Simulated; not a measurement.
Input of the run:

```
crystal:
  lattice:
    - [2.7573293821, 0.0, 0.0]
    - [-1.3786646911, 2.3879172915, 0.0]
    - [0.0, 0.0, 4.3824266373]
  atoms:
    - { symbol: Os, position: [0.0, 0.0, 0.0] }
    - { symbol: Re, position: [0.6666666667, 0.3333333333, 0.5] }
basis:
  ecutwfc: 420
  ecutrho_ratio: 4
kpoints:
  mp_grid: { grid: [10, 10, 6] }
  band_path:
    path:
      - [[0.0, 0.0, 0.0], [0.5, 0.0, 0.0], [0.33333333, 0.33333333, 0.0], [0.0, 0.0, 0.0], [0.0, 0.0, 0.5], [0.5, 0.0, 0.5], [0.33333333, 0.33333333, 0.5], [0.0, 0.0, 0.5]]
      - [[0.5, 0.0, 0.5], [0.5, 0.0, 0.0]]
      - [[0.33333333, 0.33333333, 0.5], [0.33333333, 0.33333333, 0.0]]
    npoints: 10
hamiltonian:
  xc: pbesol
scf:
  occupations: { method: gaussian, width: 0.05 }
output:
  forces: true
  stress: true
  eigenvalues: true
  populations: true
  eigenstates:
    nscf_kmesh: { grid: [22, 22, 12] }
    de_dk: true
    e_range: [-2.5, 2.5]
  write_density: true
  write_potential: true
  elf: true
  volumetric_format: npy
magnetization:
  noncollinear: true
  spin_orbit: true
```

Run as:
```bash
dft run input.yaml --threads 4 --pin off --max-ram 9216MiB --backend cpu --events-out ev --progress --plain --runs-dir out
```

What does the calculation give for the electronic structure? The path is Γ–M–K–Γ–A–L–H–A|L–M|H–K.

A metal: 8 spinor bands cross the Fermi level along this path (the two partners of a degenerate pair count as two). Bands cross the Fermi level on Γ–M, K–Γ, Γ–A, A–L, L–H, L–M and H–K, and not on M–K and H–A. At H the nearest levels lie 0.28 eV below and 2.04 eV above the Fermi level.

The cell is at −6 GPa in this functional.

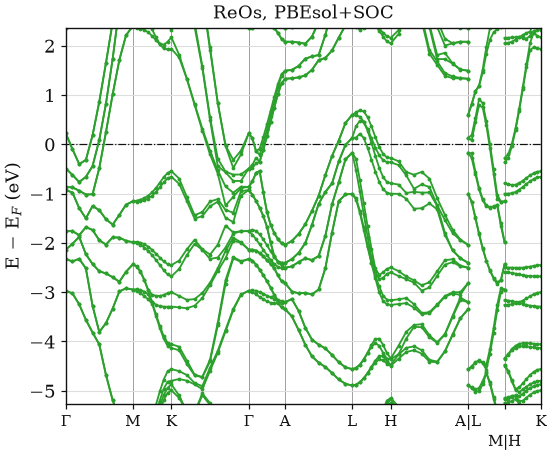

Band structure. Energies are counted from the Fermi level.

The PBEsol single point with spin-orbit coupling behind this (2 atoms in its input) took 35 s on 4 threads of Arm Neoverse V1, with a peak memory of 0.72 GiB. The host was shared, so the time is rough. The program was a development build.
